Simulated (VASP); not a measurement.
# LaC2: structure and properties in VASP

Wanted: the relaxed cell of LaC2 and its properties. The steps: full relaxation (r2SCAN + rVV10), single point with fields (r2SCAN + rVV10), band structure (r2SCAN + rVV10), density of states (r2SCAN + rVV10), volume scan with r2SCAN + rVV10, fit for r2SCAN + rVV10 and independent-particle dielectric function (r2SCAN + rVV10). The start is a cell from a database of measured crystal structures.

Main program and level: VASP 6.6.1; r2SCAN with rVV10; plane waves and PAW (La, C).

## (1) The starting structure

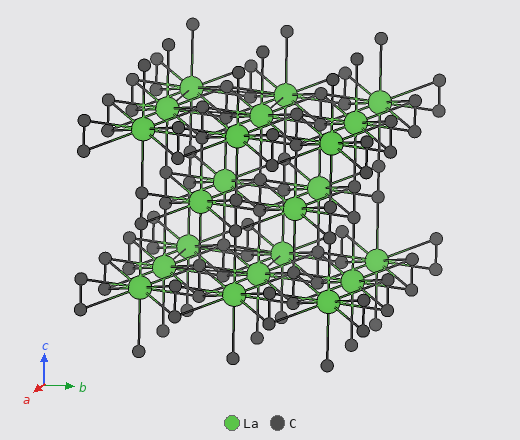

Start, viewed slightly off an axis; lanthanum green, carbon dark grey. 2×2×1 cells are drawn. This picture shows the conventional cell, with its axes. Some periodic images of atoms are drawn too.

## (2) Full relaxation (r2SCAN + rVV10)

Properties are meant for the cell that this level of theory prefers, so cell and atoms are relaxed first (ISIF = 3) until forces and stress are small; EDIFFG sets the threshold. r2SCAN adds the kinetic-energy density, costs more than a GGA and is run with LASPH. LUSE_VDW switches on a nonlocal correlation term for dispersion.

Input file INCAR:

```
SYSTEM = LaC2
PREC = Accurate
ENCUT = 520
EDIFF = 1E-06
NELM = 100
ISMEAR = 0
SIGMA = 0.05
LREAL = .FALSE.
ALGO = Normal
METAGGA = R2SCAN
LUSE_VDW = .TRUE.
IVDW_NL = 2
BPARAM = 11.95
CPARAM = 0.0093
LASPH = .TRUE.
NBANDS = 15
LORBIT = 11
LWAVE = .FALSE.
LCHARG = .FALSE.
KPAR = 2
IBRION = 2
NSW = 60
ISIF = 3
EDIFFG = -0.01
```

Input file POSCAR:

```
LaC2
1.0
   -1.9670000000      1.9670000000      3.2860000000
    1.9670000000     -1.9670000000      3.2860000000
    1.9670000000      1.9670000000     -3.2860000000
La C
1 2
Direct
    0.0000000000      0.0000000000      0.0000000000
    0.4030000000      0.4030000000      0.0000000000
    0.5970000000      0.5970000000      0.0000000000
```

Input file KPOINTS:

```
Automatic mesh
0
Gamma
7 7 7
0 0 0
```

PAW data sets: La and C (PBE family, release 64).

Launch:

```bash
> mpirun -np 2 vasp_std
```

The log of the run:

```text
[banner, memory and clock lines left out]
running    2 mpi-ranks, on    1 nodes
 distrk:  each k-point on    1 cores,    2 groups
 distr:  one band on    1 cores,    1 groups

 POSCAR found type information on POSCAR LaC
 POSCAR found :  2 types and       3 ions
|                                                                             |
|               ----> ADVICE to this user running VASP <----                  |
|                                                                             |
|     You have switched on vdW-DFT.                                           |
|     This routine was written and supplied by Jiri Klimes. We recommend      |
|     that you carefully read and cite the following publications:            |
|       J. Klimes, D.R. Bowler, A. Michelides                                 |
|          J. Phys.: Cond Matt. 22 022201 (2010)                              |
|       J. Klimes, D.R. Bowler, A. Michelides                                 |
|          Phys. Rev. B. 83, 195131 (2011)                                    |
|     and references therein.                                                 |
|                                                                             |

|                                                                             |
|               ----> ADVICE to this user running VASP <----                  |
|                                                                             |
|     You enforced a specific xc type in the INCAR file but a different       |
|     [... a line on the potential file left out ...]
|     I HOPE YOU KNOW WHAT YOU ARE DOING!                                     |
|                                                                             |

 LDA part: xc-table for (None), standard interpolation
 POSCAR, INCAR and KPOINTS ok, starting setup
 FFT: planning ... GRIDC
 FFT: planning ... GRID_SOFT
 FFT: planning ... GRID
 WAVECAR not read
 entering main loop
       N       E                     dE             d eps       ncg     rms          rms(c)
Total rVV10 correction in eV:      0.2778054    19.4986125
Total rVV10 correction in eV:      0.2778054    19.4986125
DAV:   1     0.140036460625E+03    0.14004E+03   -0.73637E+03  1216   0.176E+03
DAV:   2    -0.301973850721E+02   -0.17023E+03   -0.16411E+03  1680   0.268E+02
DAV:   3    -0.563957239584E+02   -0.26198E+02   -0.25100E+02  2030   0.129E+02
DAV:   4    -0.575663984820E+02   -0.11707E+01   -0.11663E+01  1940   0.283E+01
DAV:   5    -0.576385813000E+02   -0.72183E-01   -0.72168E-01  1868   0.608E+00    0.806E+00
Total rVV10 correction in eV:      0.3051897    19.4986126
Total rVV10 correction in eV:      0.3051897    19.4986126
DAV:   6    -0.502959858692E+02    0.73426E+01   -0.72935E+00  1997   0.191E+01    0.431E+00
Total rVV10 correction in eV:      0.3223604    19.4986126
Total rVV10 correction in eV:      0.3223604    19.4986126
DAV:   7    -0.502727852370E+02    0.23201E-01   -0.20572E+00  2056   0.967E+00    0.224E+00
Total rVV10 correction in eV:      0.3255869    19.4986146
Total rVV10 correction in eV:      0.3255869    19.4986146
DAV:   8    -0.503085058549E+02   -0.35721E-01   -0.55508E-01  2120   0.659E+00    0.870E-01
Total rVV10 correction in eV:      0.3312580    19.4986766
Total rVV10 correction in eV:      0.3312580    19.4986766
DAV:   9    -0.502829659586E+02    0.25540E-01   -0.11981E-01  2045   0.262E+00    0.234E-01
Total rVV10 correction in eV:      0.3321668    19.4987584
Total rVV10 correction in eV:      0.3321668    19.4987584
DAV:  10    -0.502831684894E+02   -0.20253E-03   -0.20277E-02  2098   0.121E+00    0.119E-01
Total rVV10 correction in eV:      0.3327628    19.4988329
Total rVV10 correction in eV:      0.3327628    19.4988329
DAV:  11    -0.502836470796E+02   -0.47859E-03   -0.69546E-04  1960   0.248E-01    0.709E-02
Total rVV10 correction in eV:      0.3327458    19.4988469
Total rVV10 correction in eV:      0.3327458    19.4988469
DAV:  12    -0.502835584376E+02    0.88642E-04   -0.68130E-04  2108   0.232E-01    0.216E-02
Total rVV10 correction in eV:      0.3328431    19.4988647
Total rVV10 correction in eV:      0.3328431    19.4988647
DAV:  13    -0.502836080753E+02   -0.49638E-04   -0.12604E-04  2094   0.847E-02    0.101E-02
Total rVV10 correction in eV:      0.3328959    19.4988776
Total rVV10 correction in eV:      0.3328959    19.4988776
DAV:  14    -0.502836982207E+02   -0.90145E-04   -0.15361E-05  2086   0.367E-02    0.420E-03
Total rVV10 correction in eV:      0.3328664    19.4988746
Total rVV10 correction in eV:      0.3328664    19.4988746
DAV:  15    -0.502836977716E+02    0.44905E-06   -0.33311E-05  1747   0.518E-02    0.680E-03
Total rVV10 correction in eV:      0.3328653    19.4988739
Total rVV10 correction in eV:      0.3328653    19.4988739
DAV:  16    -0.502837091511E+02   -0.11379E-04   -0.41074E-05  2022   0.462E-02    0.138E-02
Total rVV10 correction in eV:      0.3328665    19.4988746
Total rVV10 correction in eV:      0.3328665    19.4988746
DAV:  17    -0.502836975388E+02    0.11612E-04   -0.27668E-05  1726   0.482E-02    0.913E-03
Total rVV10 correction in eV:      0.3328703    19.4988757
Total rVV10 correction in eV:      0.3328703    19.4988757
DAV:  18    -0.502836954561E+02    0.20826E-05   -0.21484E-05  2076   0.313E-02    0.363E-03
Total rVV10 correction in eV:      0.3328699    19.4988759
Total rVV10 correction in eV:      0.3328699    19.4988759
DAV:  19    -0.502836956962E+02   -0.24006E-06   -0.60879E-07  1201   0.604E-03
Total rVV10 correction in eV:      0.3328763    19.4988797
Total rVV10 correction in eV:      0.3328763    19.4988797
Total rVV10 correction in eV:      0.3328701    19.4988761
Total rVV10 correction in eV:      0.3328701    19.4988761
   1 F= -.50283696E+02 E0= -.50282624E+02  d E =-.502837E+02
 curvature:   0.00 expect dE= 0.000E+00 dE for cont linesearch  0.000E+00
 trial: gam= 0.00000 g(F)=  0.985E-01 g(S)=  0.186E-01 ort = 0.000E+00 (trialstep = 0.100E+01)
 search vector abs. value=  0.117E+00
 bond charge predicted
       N       E                     dE             d eps       ncg     rms          rms(c)
Total rVV10 correction in eV:      0.3299999    19.4988573
Total rVV10 correction in eV:      0.3299999    19.4988573
DAV:   1    -0.500227547724E+02    0.26094E+00   -0.16387E+01  1237   0.413E+01    0.144E+00
Total rVV10 correction in eV:      0.3281212    19.4988564
Total rVV10 correction in eV:      0.3281212    19.4988564
DAV:   2    -0.500333725274E+02   -0.10618E-01   -0.68687E-01  1865   0.949E+00    0.110E+00
Total rVV10 correction in eV:      0.3280818    19.4988458
Total rVV10 correction in eV:      0.3280818    19.4988458
DAV:   3    -0.500201345402E+02    0.13238E-01   -0.17490E-01  2043   0.400E+00    0.466E-01
Total rVV10 correction in eV:      0.3292892    19.4988549
Total rVV10 correction in eV:      0.3292892    19.4988549
DAV:   4    -0.500181002381E+02    0.20343E-02   -0.45539E-02  2054   0.170E+00    0.382E-01
Total rVV10 correction in eV:      0.3298233    19.4988517
Total rVV10 correction in eV:      0.3298233    19.4988517
DAV:   5    -0.500169588452E+02    0.11414E-02   -0.41716E-03  1961   0.818E-01    0.585E-02
Total rVV10 correction in eV:      0.3297284    19.4988528
Total rVV10 correction in eV:      0.3297284    19.4988528
DAV:   6    -0.500169847839E+02   -0.25939E-04   -0.14147E-03  2059   0.277E-01    0.400E-02
Total rVV10 correction in eV:      0.3298028    19.4988594
Total rVV10 correction in eV:      0.3298028    19.4988594
DAV:   7    -0.500169800241E+02    0.47598E-05   -0.14261E-04  2003   0.995E-02    0.813E-03
Total rVV10 correction in eV:      0.3298010    19.4988614
Total rVV10 correction in eV:      0.3298010    19.4988614
DAV:   8    -0.500169842699E+02   -0.42457E-05   -0.85032E-06  1933   0.256E-02    0.695E-03
Total rVV10 correction in eV:      0.3298174    19.4988664
Total rVV10 correction in eV:      0.3298174    19.4988664
DAV:   9    -0.500169907383E+02   -0.64685E-05   -0.83466E-06  2155   0.245E-02    0.185E-03
Total rVV10 correction in eV:      0.3298176    19.4988664
Total rVV10 correction in eV:      0.3298176    19.4988664
DAV:  10    -0.500169911921E+02   -0.45373E-06   -0.34848E-07  1174   0.675E-03
Total rVV10 correction in eV:      0.3298240    19.4988679
Total rVV10 correction in eV:      0.3298240    19.4988679
Total rVV10 correction in eV:      0.3298236    19.4988684
Total rVV10 correction in eV:      0.3298236    19.4988684
   2 F= -.50016991E+02 E0= -.50016657E+02  d E =0.266705E+00
[... from here on, the cycles between the ionic steps are left out ...]
   3 F= -.50291267E+02 E0= -.50290359E+02  d E =-.757083E-02
   4 F= -.50291319E+02 E0= -.50290393E+02  d E =-.762333E-02
   5 F= -.50291319E+02 E0= -.50290389E+02  d E =-.762350E-02
   6 F= -.50291703E+02 E0= -.50290850E+02  d E =-.384189E-03
   7 F= -.50291731E+02 E0= -.50290862E+02  d E =-.411589E-03
   8 F= -.50291730E+02 E0= -.50290862E+02  d E =-.410538E-03
   9 F= -.50291691E+02 E0= -.50290847E+02  d E =0.383185E-04
 trial-energy change:    0.000038  1 .order    0.000036   -0.000020    0.000093
 step:   0.1414(harm=  0.1414)  dis= 0.00011  next Energy=   -50.291732 (dE=-0.180E-05)
 bond charge predicted
       N       E                     dE             d eps       ncg     rms          rms(c)
Total rVV10 correction in eV:      0.3317906    19.4988751
Total rVV10 correction in eV:      0.3317906    19.4988751
DAV:   1    -0.502917316799E+02   -0.39769E-04   -0.16250E-03  1283   0.331E-01    0.137E-02
Total rVV10 correction in eV:      0.3317877    19.4988749
Total rVV10 correction in eV:      0.3317877    19.4988749
DAV:   2    -0.502917333598E+02   -0.16799E-05   -0.56229E-05  1866   0.791E-02    0.103E-02
Total rVV10 correction in eV:      0.3317747    19.4988748
Total rVV10 correction in eV:      0.3317747    19.4988748
DAV:   3    -0.502917318682E+02    0.14915E-05   -0.25572E-05  2082   0.450E-02    0.423E-03
Total rVV10 correction in eV:      0.3317679    19.4988747
Total rVV10 correction in eV:      0.3317679    19.4988747
DAV:   4    -0.502917313439E+02    0.52433E-06   -0.79889E-06  2067   0.256E-02
Total rVV10 correction in eV:      0.3317602    19.4988751
Total rVV10 correction in eV:      0.3317602    19.4988751
Total rVV10 correction in eV:      0.3317584    19.4988749
Total rVV10 correction in eV:      0.3317584    19.4988749
  10 F= -.50291731E+02 E0= -.50290868E+02  d E =-.160756E-05
 curvature:  -0.07 expect dE=-0.125E-06 dE for cont linesearch -0.548E-08
 trial: gam= 0.11143 g(F)=  0.220E-06 g(S)=  0.148E-05 ort =-0.141E-05 (trialstep = 0.663E+00)
 search vector abs. value=  0.172E-05
 reached required accuracy - stopping structural energy minimisation
```

Elapsed: 9.2 min, on 2 MPI ranks of AMD EPYC 7R43, shared host; peak memory 0.62 GiB.

Lines that name or quote the potential files are left out of all logs, and their timing lines are given in words.

Parts of OUTCAR (step 2):

```text
ion  position               nearest neighbor table
   1  0.000  0.000  0.000-   2 2.65   3 2.65   3 2.85   2 2.85   3 2.85   3 2.85   3 2.85   2 2.85
                             2 2.85   2 2.85
   2  0.403  0.403  0.000-   3 1.27   1 2.65   1 2.85   1 2.85   1 2.85   1 2.85
   3  0.597  0.597  0.000-   2 1.27   1 2.65   1 2.85   1 2.85   1 2.85   1 2.85

  LATTYP: Found a body centered tetragonal cell.
 ALAT       =     3.9340000000
 C/A-ratio  =     1.6705643111

 Subroutine GETGRP returns: Found 16 space group operations
 (whereof 16 operations were pure point group operations)

The static configuration has the point symmetry D_4h.

 Found     40 irreducible k-points:

   k-points           NKPTS =     40   k-points in BZ     NKDIM =     40   number of bands    NBANDS=     15

   dimension x,y,z NGX =    32 NGY =   32 NGZ =   32
   dimension x,y,z NGXF=    64 NGYF=   64 NGZF=   64

   ENCUT  =  520.0 eV  38.22 Ry    6.18 a.u.   8.01  8.01  8.01*2*pi/ulx,y,z

   NELECT =      19.0000    total number of electrons

 k-points in reciprocal lattice and weights: Automatic mesh
   0.00000000  0.00000000  0.00000000       0.003
   0.14285714  0.00000000 -0.00000000       0.023
   0.28571429 -0.00000000  0.00000000       0.023
   0.42857143 -0.00000000  0.00000000       0.023
   0.14285714  0.14285714  0.00000000       0.023
   0.28571429  0.14285714  0.00000000       0.047
   0.42857143  0.14285714  0.00000000       0.047
  -0.42857143  0.14285714  0.00000000       0.047
  -0.28571429  0.14285714  0.00000000       0.047
[...]
-0.42857143  0.42857143  0.42857143       0.012
  -0.42857143 -0.42857143  0.42857143       0.006

 average (electrostatic) potential at core
       1-102.2256       2 -49.1355       3 -49.1355

 E-fermi :   7.4790

 k-point     1 :       0.0000    0.0000    0.0000
  band No.  band energies     occupation
    ...
      7       2.3264      2.00000
      8       4.0035      2.00000
      9       4.0035      2.00000
     10       7.3716      1.99762
     11       7.3716      1.99762
     12       8.1416      0.00000
     13       9.7033      0.00000
     14      10.3767      0.00000
     15      10.4488      0.00000

 k-point     2 :       0.1429    0.0000   -0.0000
  band No.  band energies     occupation
    ...
      6       1.3024      2.00000
      7       2.9593      2.00000
      8       3.6762      2.00000
      9       3.7042      2.00000
     10       7.4687      1.22855
     11       7.6605      0.00000
     12       8.4544      0.00000
     13       9.9258      0.00000
     14      10.3677      0.00000
     15      10.4139      0.00000

 k-point     3 :       0.2857   -0.0000    0.0000
  band No.  band energies     occupation
    ...
      5      -7.2434      2.00000
      6       0.6842      2.00000
      7       2.7435      2.00000
      8       3.0654      2.00000
      9       4.1258      2.00000
     10       7.8903      0.00000
     11       8.3926      0.00000
     12       9.2405      0.00000
     13      10.2119      0.00000
     14      10.3179      0.00000
    ...

  Total        0.0066953      0.0066953     -0.0016191      0.0000000      0.0000000      0.0000000
  in kB        0.2112310      0.2112310     -0.0510817      0.0000000      0.0000000      0.0000000
  external PRESSURE =       0.1237934 kB  Pullay stress =       0.0000000 kB

  energy-cutoff  :      520.00
  volume of cell :       50.78
      direct lattice vectors                 reciprocal lattice vectors
    -1.966142312  1.966142312  3.284243333     0.000000000  0.254305091  0.152242069
     1.966142312 -1.966142312  3.284243333     0.254305091  0.000000000  0.152242069
     1.966142312  1.966142312 -3.284243333     0.254305091  0.254305091  0.000000000

 POSITION                                       TOTAL-FORCE (eV/Angst)
 -----------------------------------------------------------------------------------
      0.00000      0.00000      0.00000         0.000000      0.000000     -0.000000
      0.00000      0.00000      2.63876         0.000000      0.000000      0.001512
      0.00000      0.00000      3.92972        -0.000000     -0.000000     -0.001512
 -----------------------------------------------------------------------------------
    total drift:                               -0.000000      0.000000      0.000000

  FREE ENERGIE OF THE ION-ELECTRON SYSTEM (eV)
  ---------------------------------------------------
  free  energy   TOTEN  =       -50.2917313439 eV

  energy  without entropy=      -50.2900054362  energy(sigma->0) =      -50.29086839

 reached required accuracy - stopping structural energy minimisation

 total charge
# of ion       s       p       d       f       tot
--------------------------------------------------
    1        1.986   5.709   0.621   0.150   8.467
    2        0.932   1.574   0.000   0.000   2.506
    3        0.932   1.574   0.000   0.000   2.506
--------------------------------------------------
tot          3.850   8.857   0.621   0.150  13.479

[... 3 further parts left out ...]
```

This run has no spin polarisation. Its electron count is odd, so without a moment it is a metal by construction. The k-mesh is coarse for a metal. The PAW data sets were made with PBE, which is usual practice but a small mismatch for other functionals. The run keeps the 16 symmetry operations of its start, so it cannot find a distortion of lower symmetry.

Step by step:

```
step  energy less that of the first step (eV)  largest force (eV/Å)  pressure (GPa)  volume (Å³)
   1                                   0.0000                1.0106            1.06        50.86
   2                                   0.2667                4.5501           -7.68        51.68
   3                                  -0.0076                0.0354           -0.46        50.96
   4                                  -0.0076                0.0346           -0.35        50.95
   5                                  -0.0076                0.0518           -0.33        50.95
   6                                  -0.0080                0.0043            0.12        50.74
   7                                  -0.0080                0.0147            0.03        50.78
   8                                  -0.0080                0.0140            0.03        50.78
   9                                  -0.0080                0.0676           -0.09        50.80
  10                                  -0.0080                0.0015            0.01        50.78
```

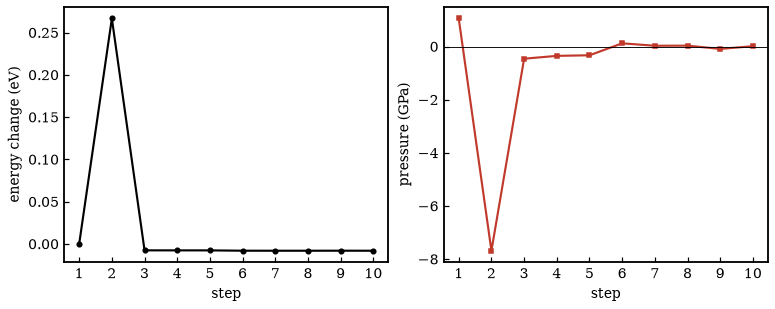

Energy and pressure along the relaxation.

```
conventional cell, symmetrised  before  after  change
                         a (Å)   3.934  3.932  -0.0 %
                         b (Å)   3.934  3.932  -0.0 %
                         c (Å)   6.572  6.568  -0.1 %
              volume (Å³/atom)   16.95  16.93  -0.1 %
```

Final coordinates:

```xyz
3
Lattice="-1.9661 1.9661 3.2842 1.9661 -1.9661 3.2842 1.9661 1.9661 -3.2842" Properties=species:S:1:pos:R:3 pbc="T T T"
La    0.0000    0.0000    0.0000
C     0.0000    0.0000    2.6388
C     0.0000    0.0000    3.9297
```

Numbers from this step:

* electrons: 19
* bands: 15
* irreducible k-points: 40
* symmetry operations: 16
* free energy (TOTEN): -50.2917 eV
* energy at zero smearing: -50.2909 eV
* Fermi energy: 7.479 eV
* pressure: 0.01238 GPa
* metallic: yes
* SCF cycles over all ionic steps: 69

It ends with a largest force of 0.002 eV/Å and a pressure of 0.01 GPa. The volume lies -0.1 % from that of the database's start, which holds the thermal and zero-point expansion of its experiment.

(Continued in part 2 of 6.)

[Lines on the potential files, build, host, timing and source positions are cut from VASP's logs without a mark.]

[Logs are printed without paths, hosts, clocks, repeated set-up lines and the standing remarks that a program may print on its own settings, such as how far it seeks lower states.]

[Hosts, paths, dates, database ids (printed as entryN), source tags and the programs' standing remarks are cut or masked in the printed files.]

[A measured line is paired with the nearest computed mode of its activity, which favours agreement.]

[In band tables of VASP the shares of atoms and orbitals are scaled to a sum of 1 inside the atoms' spheres.]
